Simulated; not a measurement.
# Optical absorption of BaO by PBE, r²SCAN and PBEsol

BaO (space group Fm3̄m, No. 225), with a = 5.523 Å. The same cell was run with PBE, r²SCAN and PBEsol on 10 × 10 × 10 k-points with the bands interpolated in between, for independent particles. The plot shows ε₂.

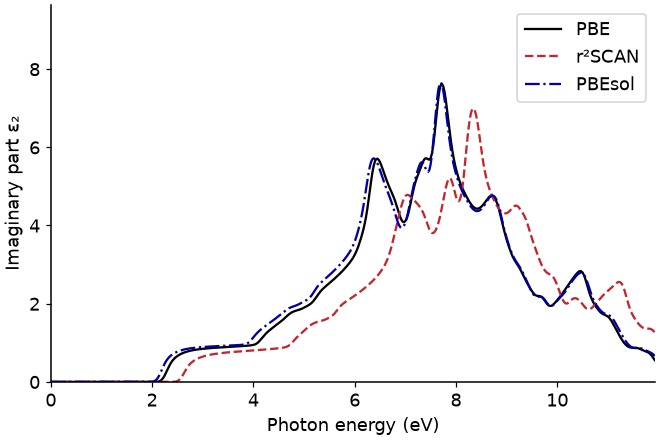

| functional | smallest vertical gap (eV) | ε∞ |
| --- | --- | --- |
| PBE | 2.01 | 4.39 |
| r²SCAN | 2.34 | 3.99 |
| PBEsol | 1.91 | 4.50 |

r²SCAN opens the widest vertical gap, 2.34 eV, 0.43 eV more than PBEsol, and has the lowest ε∞. Moved up by 0.65 eV, the curve of PBEsol stays within 12 % of the tallest peak from that of r²SCAN. Excitons are missing, so measured absorption is stronger near its onset. Local fields are left out. All of these functionals as a rule give too small a gap.

Values given without a source come from calculations.

Wall times of the underlying runs (SCF, optical response and bands, BaO, 2 atoms, k-mesh 7×7×7, dense mesh 10×10×10), all on 4 threads of AMD EPYC 9R14 (Zen 4), shared host:

| level | cutoff | wall time |
| --- | --- | --- |
| PBEsol | 420 eV | 4.4 s |
| r2SCAN | 500 eV | 7.3 s |
| PBE | 420 eV | 4.9 s |
